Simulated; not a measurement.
# Lattice dynamics of ZrSe2 (P-3m1), part 2 of 2

Task: relax ZrSe2 (P-3m1), then find its harmonic phonons.

DFT PBEsol, scalar-relativistic, plane waves, PAW.

So far. Step 3 (Relaxing to small forces for the phonons): The largest force component left is 0.52 meV/Å and the pressure is 0.002 GPa, within the tolerances set. The cell now holds 24.65 Å³/atom. The relaxed cell has a = 3.729, c = 6.140 Å (conventional setting).

The database entry behind the starting cell differs from later determinations by our own check (c about 0.8 % long), so it need not match the best structure at ambient conditions.

## Step 4: Modes at Γ

The zone centre is the only wavevector solved here; it holds the modes that light can see, as far as symmetry allows. No field response is asked.

Contents of input.yaml:

```yaml
crystal:
  lattice:
    - [3.7292439889, 0.0, 0.0]
    - [-1.8646219944, 3.2296200313, 0.0]
    - [0.0, 0.0, 6.139606515]
  atoms:
    - { symbol: Zr, position: [0.0, 0.0, 0.0] }
    - { symbol: Se, position: [0.3333333333, 0.6666666667, 0.2585630413] }
    - { symbol: Se, position: [0.6666666667, 0.3333333333, 0.7414369587] }
kpoints:
  mp_grid: { grid: [12, 12, 6] }
hamiltonian:
  xc: pbesol
scf:
  occupations: { method: gaussian, width: 0.02 }
output:
  eigenvalues: true
phonons:
  method: dfpt
```

On the command line:

```sh
dft run input.yaml --threads 4 --pin off --max-ram 14336MiB --backend cpu --events-out ev --progress --plain --runs-dir out
```

Numbers of over 12 decimals in the logs are rounded to 6 here.

Log:

```text
[...]
Crystal: 3 atoms, lattice volume = 73.946 Å³
Basis set: ecut = 420 eV, 1449 PW (Γ), exchange–correlation on 50×50×90 points (8 copies of the dense FFT grid, shifted against one another)
Bands: 27, of which v1, the nominal top of the filled ones, is band 22 counted from 1 (21 counted from 0)
Symmetry: 12 space group operations
k-points: 242 of 864 (irreducible under 2 space group operations, time reversal used)
[...]
SCF iter   1: F=—  HF=-14981.085916 eV  |F-HF|=—  |Δ(HF+E_count)|=         —  Δρ=2.35e-3  dr2=4.71e-3  ethr=1.77e-3  ⟨swp⟩=6.1  Hψ=25412  notcnv=0
[...]
SCF iter  10: F=-14981.084970 eV  HF=-14981.084970 eV  |F-HF|=7.28e-12  |Δ(HF+E_count)|=  4.73e-11  Δρ=4.26e-8  dr2=1.62e-12  ethr=1.00e-12  ⟨swp⟩=8.2  Hψ=30197  notcnv=0
SCF 1 converged in 10 iterations: F = -14981.084970 eV  dr2 = 1.62e-12
[...]
DFPT response loops at Γ: preconditioner auto → Kerker (q_TF=auto, 2.502 Å⁻¹) (partly filled bands, converged f_vac=0.035); β = 1.00, the filter's whole step (`scf.mixing.beta` (0.50) is not read by the response loops under this deck's `scf.mixing.preconditioner`; to damp them name `kerker` or `kerker_dos`, under which they read `scf.mixing.beta`, and type it under 1.00, their step now; both keys bind the ground state too); Broyden in place of MSR1
SCF converged after 10 iterations
Free energy (F): -14981.084970 eV
[...]
Internal energy: -14981.084970 eV  (E = F + TS)
E sigma→0 (E₀):  -14981.084970 eV
Entropy (-TS):   -0.000000 eV (-0.000 meV/atom)
Fermi energy:    9.354614 eV
[...]
--- Band table (eV; the first three rows and the last of 242) ---
  k-point 0: bands = [... 18 lower, 6.6333, 9.2785, 9.3105, 9.3105, 10.3276, 10.3276, 10.6255, 13.5112, ... 1 higher]
  k-point 1: bands = [... 18 lower, 6.6480, 8.6414, 9.2554, 9.2554, 10.3195, 10.3195, 10.8865, 13.6257, ... 1 higher]
  k-point 2: bands = [... 18 lower, 6.6784, 7.5702, 9.1487, 9.1487, 10.3028, 10.3028, 11.0952, 13.8643, ... 1 higher]
  k-point 241: bands = [... 18 lower, 6.6299, 6.6716, 7.1629, 7.5724, 10.8245, 10.9827, 12.1421, 13.4698, ... 1 higher]
--- Phonons (Γ-DFPT): 4 representative perturbations + reference, on 242 of 864 k-points (Σ response iterations 12) ---
  k mesh reduced under 2 symmetry operations, with k and −k counted as one. Each operation leaves every solved perturbation unchanged. A smaller set is not used because it would not reduce the number of displacements times k-points to solve
  ASR residual: 3.102e-5 → 0.000e0 eV/Å²; symmetrization residual: 2.270e-5 eV/Å²
  ASR residual per site (eV/Å²): 3.10e-5 1.36e-5 1.36e-5
  Γ frequencies (cm⁻¹): 0.00 0.00 0.00 106.58 106.58 144.03 144.03 189.82 246.59
  non-analytic LO–TO correction: not included (Born effective charges unavailable; polar crystals: no LO–TO splitting at Γ)
```

Run time: 52 s. Hardware: 4 threads of Arm Neoverse V2, shared host; peak memory 1.8 GiB.

In the SCF lines HF is the Harris–Foulkes energy and dr2 the Hartree energy of the density residual, in eV; the loop may stop once dr2 is under the threshold and the program's other checks hold. Hψ counts applications of the Hamiltonian.

This step gave:

```
sum-rule residual before enforcement                    : 3.10e-5 eV/Å²
point group                                             : -3m
highest optical mode at the zone centre (no LO-TO term) : 246.6 cm⁻¹
lowest optical zone-centre mode                         : 106.6 cm⁻¹
```

Without the LO-TO term. Patterns of degenerate modes are one choice out of their space. Modes at Γ, with each element's share of the kinetic energy:

```csv
mode,frequency (cm⁻¹),symmetry,Zr %,Se %
1,0.0,acoustic,37,63
2,0.0,acoustic,37,63
3,0.0,acoustic,37,63
4,106.6,Eu,63,37
5,106.6,Eu,63,37
6,144.0,Eg,0,100
7,144.0,Eg,0,100
8,189.8,A1g,0,100
9,246.6,A2u,63,37
```

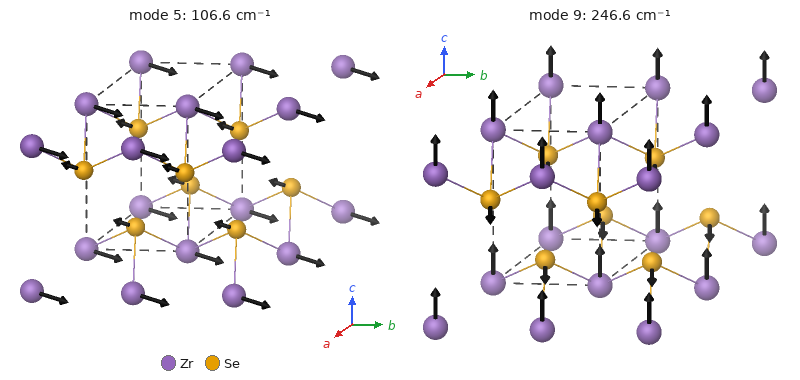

Displacement patterns of modes 5 and 9 at Γ; arrows are exaggerated. Bonds to atoms that aren't drawn are left out. 2×2×1 cells are drawn. Some periodic images of atoms are drawn too.

Before it was imposed, the acoustic sum rule was missed by 3.1e-5 eV/Å². Small misses are needed for a sound result but don't prove that mesh and cutoff are converged. The lowest optical mode is real, 107 cm⁻¹.

## Step 5: Results

| Quantity | Value |
| --- | --- |
| space group after relaxation (within 0.01 Å) | P-3m1 |
| volume per atom | 24.6 Å³ |
| gap on the k-mesh | 0.0900 eV |
| highest optical mode at the zone centre (no LO-TO term) | 247 cm⁻¹ |
| lowest optical zone-centre mode | 107 cm⁻¹ |
| imaginary modes at Γ (the only wavevector solved) | none |

In words: The structure is stable against zone-centre distortions, since no mode there is imaginary; other wavevectors were not solved, so zone-boundary instabilities are untested. Without the field, the optical modes at Γ span 107 to 247 cm⁻¹. No dispersion was computed. These are harmonic frequencies at zero temperature: anharmonic shifts, linewidths and thermal expansion are left out.

Calculation against experiment:

```
                            quantity  measured      PBEsol, PAW
   band gap (gap on the k-mesh) (eV)       1.2  0.09 (-1.11 eV)
     Raman mode, Eg, in-plane (cm⁻¹)       147     144 (-2.0 %)
Raman mode, A1g, out-of-plane (cm⁻¹)       194     190 (-2.2 %)
```

Measured values from arxiv:2210.12074 (2022) and arxiv:2307.05595 (2023).

**Verdict.** The band gap is off by -1.11 eV. Local and semilocal functionals usually give gaps below the measured ones. The computed gap is read on a k-mesh, which can miss the band edges. Zero-point and thermal motion shift the measured gap. The Raman mode is off by -2.0 %: good agreement. The Raman mode is off by -2.2 %: good agreement. The grades are ours: good and fair within 3 and 7 % for the Raman mode. For Raman mode the calculation has a static lattice, without zero-point motion or thermal expansion.

[Logs are printed without paths, hosts, clocks, repeated set-up lines and the standing remarks that a program may print on its own settings, such as how far it seeks lower states.]

[Hosts, paths, dates, database ids (printed as entryN), source tags and the programs' standing remarks are cut or masked in the printed files.]
